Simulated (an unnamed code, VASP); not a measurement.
# LiH: VASP beside the unnamed code, part 2 of 2

One calculation is typed for both programs; each brings its own data sets and cutoff. How far apart do they land?

VASP 6.6.1 and the unnamed code.

So far. Step 2 (VASP: band structure, LDA): The run ends at a pressure of -4.44 GPa. Step 6 (VASP: band structure, PBE): The run ends at a pressure of -2.09 GPa.

## 7. The unnamed code: band structure, PBE

Level of this step: the unnamed code beside VASP: Kohn-Sham DFT, plane waves, PBE (unnamed code).

The same cell, functional, mesh and smearing now go to the unnamed code, which takes its cutoff from its data sets.

The input, input.yaml:

```yaml
crystal:
  lattice:
    - [0.0, 2.0425, 2.0425]
    - [2.0425, 0.0, 2.0425]
    - [2.0425, 2.0425, 0.0]
  atoms:
    - { symbol: Li, position: [0.0, 0.0, 0.0] }
    - { symbol: H, position: [0.5, 0.5, 0.5] }
hamiltonian:
  xc: pbe
  pseudopotentials: { kind: paw }
kpoints:
  mp_grid: { grid: [10, 10, 10] }
  band_path:
    path:
      - [0.0, 0.0, 0.0]
      - [0.16667, 0.0, 0.16667]
      - [0.33333, 0.0, 0.33333]
      - [0.5, 0.0, 0.5]
      - [0.5, 0.08333, 0.58333]
      - [0.5, 0.19444, 0.69444]
      - [0.5, 0.25, 0.75]
      - [0.45833, 0.29167, 0.75]
      - [0.40278, 0.34722, 0.75]
      - [0.375, 0.375, 0.75]
      - [0.20833, 0.20833, 0.41667]
      - [0.08333, 0.08333, 0.16667]
      - [0.0, 0.0, 0.0]
      - [0.22222, 0.22222, 0.22222]
      - [0.38889, 0.38889, 0.38889]
      - [0.51389, 0.47222, 0.51389]
      - [0.55556, 0.38889, 0.55556]
      - [0.61111, 0.27778, 0.61111]
      - [0.61111, 0.25, 0.63889]
      - [0.56944, 0.25, 0.68056]
      - [0.51389, 0.25, 0.73611]
      - [0.5, 0.27778, 0.72222]
      - [0.5, 0.38889, 0.61111]
      - [0.5, 0.47222, 0.52778]
      - [0.48611, 0.48611, 0.52778]
      - [0.43056, 0.43056, 0.63889]
      - [0.38889, 0.38889, 0.72222]
      - [0.59722, 0.19444, 0.59722]
      - [0.55556, 0.11111, 0.55556]
      - [0.5, 0.0, 0.5]
    npoints: 1
scf:
  occupations: { method: gaussian, width: 0.03 }
  n_extra_bands: 7
output:
  forces: true
  stress: true
  eigenvalues: true
```

Command:

```console
$ dft run input.yaml --threads 2 --pin off --max-ram 4608MiB --backend cpu --events-out ev --progress --plain --runs-dir out
```

Numbers of over 12 decimals in the logs are rounded to 6 here.

Output:

```text
[...]
Crystal: 2 atoms, lattice volume = 17.042 Å³
Basis set: ecut = 420 eV, 331 PW (Γ), exchange–correlation on 40×40×40 points (8 copies of the dense FFT grid, shifted against one another)
Bands: 9, of which v1, the nominal top of the filled ones, is band 2 counted from 1 (1 counted from 0)
Symmetry: 48 space group operations
[...]
k-points: 47 of 1000
[...]
Free energy (F): -221.385807 eV
[...]
Internal energy: -221.385807 eV  (E = F + TS)
E sigma→0 (E₀):  -221.385807 eV
Fermi energy:    1.954448 eV
[...]
--- Stress (GPa, compression-positive) ---
       -1.909163       0.000000      -0.000000
       -0.000000      -1.909163       0.000000
       -0.000000      -0.000000      -1.909163
  P = ⅓ Tr σ = -1.9092 GPa (-19.092 kbar)
--- Band table (eV; the first three rows and the last of 47) ---
[...]
[key lines of the parts left out:]
SCF converged after 6 iterations
```

Wall time 0.94 s (2 threads of Arm Neoverse N1, shared host); peak memory 0.23 GiB.

## 8. Comparison

The two programs side by side:

```csv
quantity,unnamed code,VASP,difference
pressure (GPa),-1.91,-2.09,+0.18
gap over the path points (eV),3.025,3.018,+0.007
```

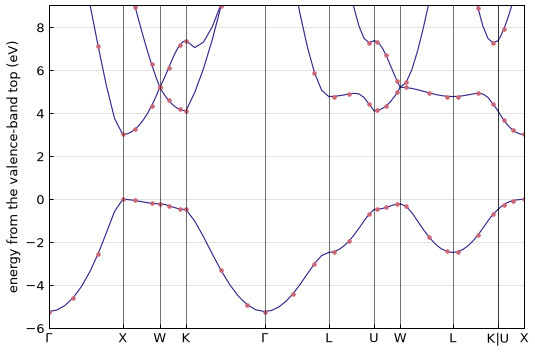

Bands from VASP (lines) and levels from the unnamed code (dots). Dots without a line are higher empty bands that the VASP plot leaves out.

Levels at points of the path, from each program's valence-band top (eV; 1 filled, then empty):

```csv
k (reciprocal lattice),unnamed code,VASP
0.000 0.000 0.000,-5.23 15.37 17.31,-5.22 15.37 17.32
0.167 0.000 0.167,-4.57 12.67 14.27,-4.57 12.67 14.27
0.333 0.000 0.333,-2.54 7.16 11.50,-2.53 7.15 11.49
0.500 0.000 0.500,0.00 3.02 10.54,0.00 3.02 10.54
0.500 0.083 0.583,-0.05 3.27 8.97,-0.05 3.26 8.97
0.500 0.194 0.694,-0.18 4.36 6.30,-0.18 4.35 6.29
0.500 0.250 0.750,-0.20 5.22 5.22,-0.20 5.22 5.22
0.458 0.292 0.750,-0.29 4.62 6.11,-0.29 4.61 6.11
0.403 0.347 0.750,-0.44 4.18 7.20,-0.45 4.18 7.21
0.375 0.375 0.750,-0.47 4.13 7.38,-0.47 4.12 7.38
```

Among the levels compared (up to four filled and three empty ones at each point), filled levels agree within 7 meV and empty ones within 13 meV. The unnamed code's pressure holds a Pulay correction of 0.10 GPa; VASP's holds none.

## 9. Further runs

An all-electron run, which needs no data sets, serves as referee.

```csv
run,difference in gap over the path points (eV)
as above,0.0073
The unnamed code's all-electron LAPW method,0.0058
```

The further unnamed-code run took 2.3 s on 2 threads of Arm Neoverse N1, shared host.

## 10. The unnamed code: dielectric response, LDA

The response to a field tests empty states and converges slowly with the mesh.

The input, input.yaml:

```yaml
crystal:
  lattice:
    - [0.0, 2.0425, 2.0425]
    - [2.0425, 0.0, 2.0425]
    - [2.0425, 2.0425, 0.0]
  atoms:
    - { symbol: Li, position: [0.0, 0.0, 0.0] }
    - { symbol: H, position: [0.5, 0.5, 0.5] }
hamiltonian:
  xc: lda
  pseudopotentials: { kind: paw }
kpoints:
  mp_grid: { grid: [12, 12, 12] }
scf:
  occupations: { method: fixed }
dielectric:
  method: response
```

Output:

```text
[...]
Crystal: 2 atoms, lattice volume = 17.042 Å³
Basis set: ecut = 420 eV, 331 PW (Γ), exchange–correlation on 40×40×40 points (8 copies of the dense FFT grid, shifted against one another)
Bands: 6, of which v1, the nominal top of the filled ones, is band 2 counted from 1 (1 counted from 0)
Symmetry: 48 space group operations
k-points: 163 of 1728 (irreducible under 8 space group operations, time reversal used)
[...]
site 0:
         1.03550    0.00000   -0.00000
        -0.00000    1.03550   -0.00000
         0.00000    0.00000    1.03550
    site 1:
        -1.03550   -0.00000    0.00000
         0.00000   -1.03550    0.00000
        -0.00000   -0.00000   -1.03550
  Z* charge neutrality: 1.402e-4 e pre-enforcement
  solved inside a basis spanned on kpoints, on 12×12×12 k-points, its susceptibility summed on 16×16×16: ε∞ is read to err by 1.3e-2, Z* by 6.8e-3 e (field_mesh: kpoints solves on kpoints); Z* is corrected for what the basis lacks
[key lines of the parts left out:]
SCF converged after 6 iterations
Free energy (F): -218.183327 eV
Fermi energy:    0.425583 eV
```

Run time: 9.4 s. Hardware: 2 threads; peak memory 0.33 GiB; 17 s of CPU time.

## 11. VASP: dielectric response, LDA

The same cell, functional (in two slightly different forms) and mesh now go to VASP, with its own data sets and cutoff.

The input, INCAR:

```
SYSTEM = LiH
PREC = Accurate
ENCUT = 580
EDIFF = 1E-08
NELM = 100
ISMEAR = 0
SIGMA = 0.01
LREAL = .FALSE.
ALGO = Normal
GGA = CA
NBANDS = 8
LORBIT = 11
LWAVE = .FALSE.
LCHARG = .FALSE.
KPAR = 4
LEPSILON = .TRUE.
LPEAD = .TRUE.
```

The input, POSCAR:

```
LiH
1.0
    0.0000000000      2.0425000000      2.0425000000
    2.0425000000      0.0000000000      2.0425000000
    2.0425000000      2.0425000000      0.0000000000
Li H
1 1
Direct
    0.0000000000      0.0000000000      0.0000000000
    0.5000000000      0.5000000000      0.5000000000
```

The input, KPOINTS:

```
Automatic mesh
0
Gamma
12 12 12
0 0 0
```

Potentials, in the order of the species: Li_sv and H (LDA family, release 64).

Command:

```console
$ mpirun -np 4 vasp_std
```

Output:

```text
[... set-up lines as in an earlier step ...]
 entering main loop
       N       E                     dE             d eps       ncg     rms          rms(c)
DAV:   1    -0.304033889854E+01   -0.30403E+01   -0.14600E+03  1152   0.464E+02
DAV:   2    -0.667639924646E+01   -0.36361E+01   -0.36361E+01  1680   0.490E+01
DAV:   3    -0.671585865496E+01   -0.39459E-01   -0.39459E-01  1368   0.493E+00
DAV:   4    -0.671606495877E+01   -0.20630E-03   -0.20630E-03  1760   0.295E-01
[...]
DAV:  11    -0.646561727984E+01   -0.60899E-07   -0.95268E-08  1760   0.164E-03    0.485E-04
DAV:  12    -0.646561729382E+01   -0.13978E-07   -0.26403E-09  1104   0.481E-04    0.348E-04
DAV:  13    -0.646561729202E+01    0.17954E-08   -0.27097E-09   824   0.199E-04
   1 F= -.64656173E+01 E0= -.64656173E+01  d E =0.000000E+00
 Linear response reoptimize wavefunctions to high precision
DAV:   1    -0.646561729141E+01    0.61488E-09   -0.25644E-10  1456   0.108E-04
DAV:   2    -0.646561729141E+01   -0.73896E-12   -0.79799E-12   808   0.149E-05
 Linear response to external field (no local field effect), progress :
[...]
RMM:   9    -0.190670179347E+00    0.78323E-06   -0.15016E-05  5645   0.389E-04    0.111E-05
RMM:  10    -0.190669914835E+00    0.26451E-06   -0.66642E-06  4533   0.135E-04    0.161E-06
 change of polarisation eV/A/(eV/A) component  2 :    -0.039     0.346    -0.002
 dielectric tensor                  component  2 :    -0.416     4.678    -0.025
 Linear response to external field, progress :
  Direction:   3
       N       E                     dE             d eps       ncg     rms          rms(c)
RMM:   1    -0.157029803486E+00   -0.15703E+00   -0.27789E-01   853   0.355E+00
RMM:   2    -0.175828417735E+00   -0.18799E-01   -0.90794E-03  1093   0.709E-01    0.522E-01
RMM:   3    -0.176911612656E+00   -0.10832E-02   -0.40971E-03  4345   0.357E-01    0.308E-01
RMM:   4    -0.189472224542E+00   -0.12561E-01   -0.24945E-03  4823   0.265E-01    0.206E-02
[...]
RMM:   8    -0.190451012549E+00   -0.59896E-06   -0.12646E-05  5866   0.110E-03    0.379E-05
RMM:   9    -0.190450257868E+00    0.75468E-06   -0.15006E-05  5657   0.372E-04    0.124E-05
RMM:  10    -0.190449978723E+00    0.27915E-06   -0.80068E-06  4561   0.130E-04    0.213E-06
 change of polarisation eV/A/(eV/A) component  3 :    -0.006    -0.023     0.346
 dielectric tensor                  component  3 :    -0.068    -0.240     4.674
 Born effective charges drift removed
```

From OUTCAR (step 11):

```text
  Total       -0.4731329     -0.4731329     -0.4731329      0.0000000     -0.0000000      0.0000000
  in kB      -44.4813110    -44.4813110    -44.4813110      0.0000000     -0.0000000      0.0000000
  external PRESSURE =     -44.4813110 kB  Pullay stress =       0.0000000 kB

 MACROSCOPIC STATIC DIELECTRIC TENSOR (including local field effects in DFT)
 ------------------------------------------------------
           4.677235    -0.000000     0.000000
          -0.000000     4.677235     0.000000
           0.000000    -0.000000     4.677235
 ------------------------------------------------------

[... 2 parts as in an earlier step ...]

[... 1 further part left out ...]
```

## 12. Side by side

What differs besides the data sets and the points named for the pairs above, as far as they apply: VASP's response is taken on the typed mesh, the unnamed code refines its own for the field response alone. Total energies have different zeros and are not compared.

Both answers:

```csv
quantity,unnamed code,VASP,difference
ε∞ xx,4.68,4.68,+0.04 %
ε∞ yy,4.68,4.68,+0.04 %
ε∞ zz,4.68,4.68,+0.04 %
Born charge of Li1 (mean of the diagonal) (e),1.04,1.04,0.00
Born charge of H2 (mean of the diagonal) (e),-1.04,-1.04,0.00
```

## 13. Results

```yaml
difference_in_gap_over_the_path_points_band_structure_lda: 0.0071 eV
difference_in_gap_over_the_path_points_band_structure_pbe: 0.0073 eV
difference_in_eps_infinity_xx_dielectric_response_lda: 0.038 %
```

What this shows: The difference in gap over the path points is 0.0073 eV (band structure, PBE), within the 0.08 eV picked in this series as the mark of a large difference. For band structure, LDA: no further run halves the difference in gap over the path points; only the unnamed code's side was varied. The all-electron run, which needs no data set, lies 0.0092 eV from VASP and 0.0021 eV from the unnamed code's PAW result, so it sides with the unnamed code. For band structure, PBE: no further run halves the difference in gap over the path points; only the unnamed code's side was varied. The all-electron run, which needs no data set, lies 0.0058 eV from VASP and 0.0015 eV from the unnamed code's PAW result, so it sides with the unnamed code. 2 further runs on this material are not shown. How closely two codes agree says nothing of how well the functional describes the real material.

[Lines on the potential files, build, host, timing and source positions are cut from VASP's logs without a mark.]

[Logs are printed without paths, hosts, clocks, repeated set-up lines and the standing remarks that a program may print on its own settings, such as how far it seeks lower states.]

[Hosts, paths, dates, database ids (printed as entryN), source tags and the programs' standing remarks are cut or masked in the printed files.]
